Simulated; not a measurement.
# CH4O (triplet): correlated methods under varied settings at distance C1–H5 along a hydrogen transfer = 1.432 Å

What do other methods and options give for CH4O (triplet) at this geometry, and how long do they take?

Program: an electronic-structure code, Gaussian basis. Level of theory: the settings change from run to run. These are calculated values, not measurements.

8 further runs of the same task are left out: 2 for a mislabelled method, 6 that didn't finish.

## (1) The system

The geometry derives from fragments relaxed apart (PBE0/def2-TZVP) and kept rigid, so it is no stationary point. A hydrogen atom is moved between rigid fragments.

6 atoms, charge 0, spin multiplicity 3.

Atoms are counted from 1 here; the program's logs count them from 0.

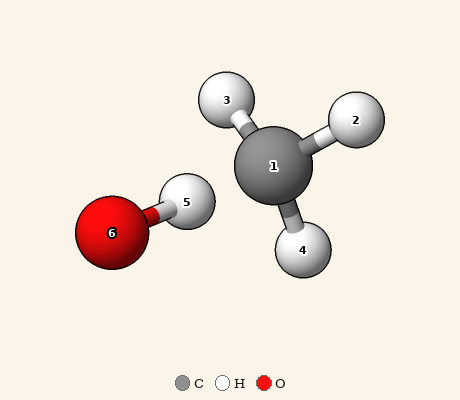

The structure; carbon grey, hydrogen white, oxygen red; atoms are numbered from 1 in the order of the file.

## (2) CASCI(4,4)/6-31G

in.yaml

```yaml
crystal:
  periodic: [false, false, false]
  atoms:
    - {symbol: C, position_ang: [-1.347971, 0.000000, 0.000000]}
    - {symbol: H, position_ang: [-1.711177, 1.027301, 0.000000]}
    - {symbol: H, position_ang: [-1.711177, -0.513650, 0.889668]}
    - {symbol: H, position_ang: [-1.711177, -0.513650, -0.889669]}
    - {symbol: H, position_ang: [0.084029, 0.000000, 0.000000]}
    - {symbol: O, position_ang: [1.330029, 0.000000, 0.000000]}
basis:
  gaussian: {orbitals: 6-31G}
magnetization: {spin_polarized: false, initial_magnetization: 2}
correlation: {active_space: {window: {electrons: 4, orbitals: 4}, fixed_orbitals: true}}
output: {forces: true}
```

On the command line:

```console
> dft run in.yaml --threads 1 --pin off --events-out ev --progress --plain --max-ram 2393MiB
```

Output:

```text
Functional definition: HF
  name "HF"
  cite "Fock, Z. Phys. 61, 126 (1930) doi:10.1007/BF01340294"
  parent pbe
  exchange = exact_x
  correlation = 0
330 factors; integrals over basis functions are off by at most 2.9e-4 eV
mean field evaluation 1: about -3124.8603 eV, gradient 1.4e1 eV
mean field evaluation 2: about -3124.8569 eV, gradient 1.4e1 eV
mean field evaluation 4: about -3125.6286 eV, gradient 2.5e0 eV
mean field evaluation 8: about -3125.7149 eV, gradient 5.5e-1 eV
mean field evaluation 16: about -3125.7433 eV, gradient 1.4e-5 eV
mean field evaluation 32: about -3125.7433 eV, gradient 7.7e-7 eV
mean field evaluation 64: about -3125.7433 eV, gradient 4.0e-4 eV
mean field evaluation 96: about -3125.7433 eV, gradient 1.9e-4 eV
mean field evaluation 128: about -3125.1090 eV, gradient 1.8e0 eV
mean field -3125.74329080 eV, -114.8689472320 hartree, gradient 2.2e-6 eV, S^2 2.000000; 9 other end points of the search recorded, 0 dependent functions left out
reference -3125.74329080 eV, -114.8689472320 hartree; 10, 8 occupied and 16, 18 virtual orbitals, 330 factors
state -3125.74342071 eV, -114.8689520061 hartree
the calculation of the forces begins
Total energy: -3125.74342071 eV, -114.8689520061 hartree
Atom 0 at    -1.347971     0.000000     0.000000 Å, force     1.525418    -0.024304    -0.000000 eV/Å
Atom 1 at    -1.711177     1.027301     0.000000 Å, force     0.571171    -0.160035     0.000000 eV/Å
Atom 2 at    -1.711177    -0.513650     0.889668 Å, force     0.571958     0.090938    -0.139804 eV/Å
Atom 3 at    -1.711177    -0.513650    -0.889669 Å, force     0.571958     0.090938     0.139804 eV/Å
Atom 4 at     0.084029     0.000000     0.000000 Å, force    -4.624379    -0.000427    -0.000000 eV/Å
Atom 5 at     1.330029     0.000000     0.000000 Å, force     1.383874     0.002889     0.000000 eV/Å
Dipole moment:    -0.313283     0.000406     0.000000 e Å
```

It took 0.54 s on 1 thread of Arm Neoverse V2, shared host.

From the report: 18 determinants; active occupations 2.00, 1.00, 1.00, 0.00.

## (3) MP2 on UHF/cc-pVDZ

Changes to in.yaml since step 2:

```diff
@@ -10,5 +10,4 @@
 basis:
-  gaussian: {orbitals: 6-31G}
-magnetization: {spin_polarized: false, initial_magnetization: 2}
-correlation: {active_space: {window: {electrons: 4, orbitals: 4}, fixed_orbitals: true}}
-output: {forces: true}
+  gaussian: {orbitals: cc-pVDZ}
+magnetization: {spin_polarized: true, initial_magnetization: 2}
+correlation: {method: mp2, electrons: valence}
```

The command is unchanged.

Output, cut to the lines that bear on the results:

```text
Functional definition: HF
  name "HF"
  cite "Fock, Z. Phys. 61, 126 (1930) doi:10.1007/BF01340294"
  parent pbe
[...]
433 factors; integrals over basis functions are off by at most 1.4e-3 eV
[...]
mean field -3127.28054284 eV, -114.9254402025 hartree, gradient 7.9e-6 eV, S^2 2.071236; 6 other end points of the search recorded, 0 dependent functions left out
2 core orbitals not correlated: weight in the atoms' cores, before any rotation towards them, 1.000 or more for the frozen orbitals, at most 0.000 for the correlated occupied ones
reference -3127.28054284 eV, -114.9254402025 hartree; 8, 6 occupied and 38, 40 virtual orbitals, 433 factors
second order -7.72032638 eV of doubles, -0.00000000 eV of singles
Total energy: -3135.00086922 eV, -115.2091569639 hartree
```

It took 0.93 s on 1 thread of Arm Neoverse V2, shared host.

From the report: ⟨S²⟩ of the determinant 2.071 (pure triplet: 2.00).

## (4) CCSD(T) on ROHF/def2-SVP

Changes to in.yaml since step 3:

```diff
@@ -10,4 +10,6 @@
 basis:
-  gaussian: {orbitals: cc-pVDZ}
-magnetization: {spin_polarized: true, initial_magnetization: 2}
-correlation: {method: mp2, electrons: valence}
+  gaussian: {orbitals: def2-SVP}
+magnetization: {spin_polarized: false, initial_magnetization: 2}
+correlation: {method: ccsd_t, electrons: outside_noble_gas, diis_vectors: 2}
+scf: {lower_state_search: off}
+output: {forces: true}
```

The command is unchanged.

Output, cut to the lines that bear on the results:

```text
Functional definition: HF
  name "HF"
  cite "Fock, Z. Phys. 61, 126 (1930) doi:10.1007/BF01340294"
  parent pbe
[...]
487 factors; integrals over basis functions are off by at most 1.4e-3 eV
[...]
mean field -3123.91550231 eV, -114.8017772437 hartree, gradient 2.4e-6 eV, S^2 2.000000; 0 other end points of the search recorded, 0 dependent functions left out
2 core orbitals not correlated: weight in the atoms' cores, before any rotation towards them, 1.000 or more for the frozen orbitals, at most 0.000 for the correlated occupied ones
reference -3123.91550231 eV, -114.8017772437 hartree; 8, 6 occupied and 38, 40 virtual orbitals, 487 factors
second order -8.16654626 eV of doubles, -0.29483355 eV of singles
cycle   1  -9.05668655 eV  change   -5.8e-1 eV  update   6.2e-2
[...]
cycle   5  -9.38491142 eV  change    2.5e-9 eV  update   1.2e-9
perturbative correction -0.19770311 eV, -0.0072654554 hartree
[...]
Total energy: -3133.49811683 eV, -115.1539318323 hartree
Atom 0 at    -1.347971     0.000000     0.000000 Å, force     0.420379    -0.031535     0.000004 eV/Å
Atom 1 at    -1.711177     1.027301     0.000000 Å, force     0.368463     0.507786    -0.000002 eV/Å
Atom 2 at    -1.711177    -0.513650     0.889668 Å, force     0.364763    -0.240811     0.439453 eV/Å
Atom 3 at    -1.711177    -0.513650    -0.889669 Å, force     0.364763    -0.240810    -0.439455 eV/Å
Atom 4 at     0.084029     0.000000     0.000000 Å, force    -0.466747     0.000865    -0.000000 eV/Å
Atom 5 at     1.330029     0.000000     0.000000 Å, force    -1.051620     0.004505    -0.000000 eV/Å
Dipole moment:    -0.403803     0.000270    -0.000000 e Å
Checks for a lower state left out: starts, cluster_reference, orbital_swaps, neighbouring_geometries, increment
```

Wall time 12 s (1 thread of Arm Neoverse V2, shared host).

From the report: correlation -9.5826 eV; T1 0.025; largest double amplitude 0.07.

## (5) The runs in one table

Where basis and cores are those of an earlier UCCSDT(Q)/cc-pVDZ run (-3136.3395 eV), and the state is the same kind, the miss against it is given.

```csv
level,correlated,functions,energy (eV),from UCCSDT(Q) (meV),time
"CASCI(4,4)/6-31G",,26,-3125.7434,,0.54 s
MP2 on UHF/cc-pVDZ,valence,48,-3135.0009,1338.6,0.93 s
CCSD(T) on ROHF/def2-SVP,outside noble gas,48,-3133.4981,,12 s
```

## (6) Summary of results

```
quantity                           value
    runs                               3
quickest        CASCI(4,4)/6-31G, 0.54 s
 slowest  CCSD(T) on ROHF/def2-SVP, 12 s
```

What this shows: Total energies in different bases, with other cores or another treatment of relativity can't be set against each other. CCSD(T) on ROHF/def2-SVP took 21 times as long as CASCI(4,4)/6-31G; the jobs differ in more than the method.
